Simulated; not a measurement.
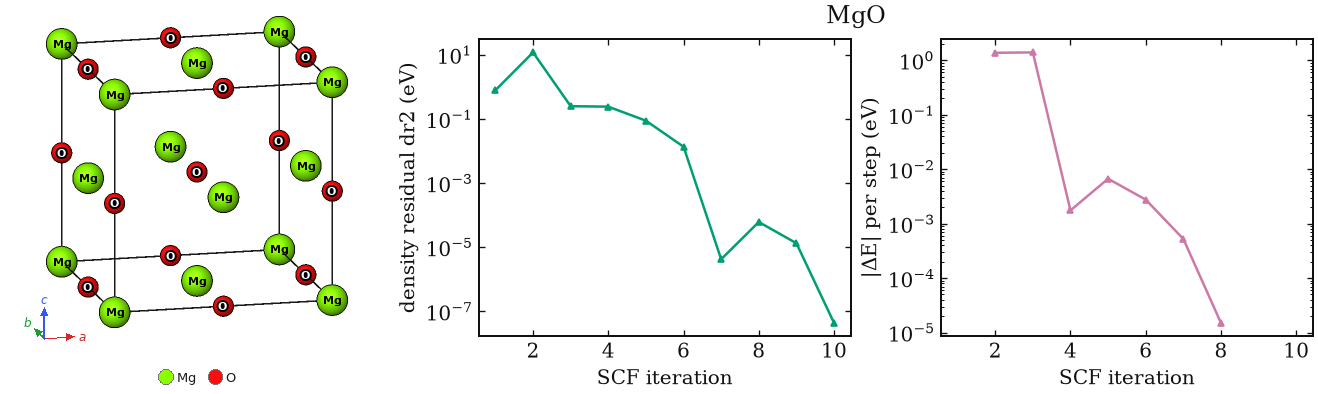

Beside the plot: the structure in its conventional cell.

The plot shows the SCF iterations of a calculation: density residual dr2, step-to-step change of the Harris–Foulkes energy. Energy differences below 3 × 10⁻⁶ eV aren't drawn. The starting density is a sum of atomic densities corrected by a trained network.

MgO (2 atoms in the cell), run with an electronic-structure code.

```
crystal:
  lattice:
    - [0.0, 4.14686339, 4.14686339]
    - [4.14686339, 0.0, 4.14686339]
    - [4.14686339, 4.14686339, 0.0]
  atoms:
    - { symbol: Mg, position: [0.0, 0.0, 0.0] }
    - { symbol: O, position: [0.5, 0.5, 0.5] }
  symmetry: { tolerance: 0.0003 }
kpoints:
  mp_grid: { grid: [7, 7, 7], shift: [0, 0, 0] }
magnetization:
  spin_polarized: false
scf:
  occupations: { method: fermi_dirac, width: 0.0134 }
  max_iter: 80
hamiltonian:
  pseudopotentials: { kind: paw }
  xc: pbe
basis:
  ecutwfc: 420
output:
  forces: true
  stress: true
  eigenvalues: true
```

Launched with:
```bash
dft run input.yaml --threads 1 --pin off --max-ram 2560MiB --backend cpu --events-out ev --progress --plain --runs-dir out
```

### Did the calculation converge?

Converged, in 10 iterations. The residual falls unevenly and jumps up by a factor of two or more twice on the way down.

### Read the residual at the first and at the last step drawn.

It starts near 0.8 and ends near 4 × 10⁻⁸ eV.

### Is anything amiss with this input?

The input holds a fault (a lattice typed in bohr). The SCF closed all the same, which doesn't make the results meaningful for the real system.

The run behind this (2 atoms in its input) took 2 s (wall time) on one thread of Arm Neoverse V2. The host was shared, and the program was a development build.
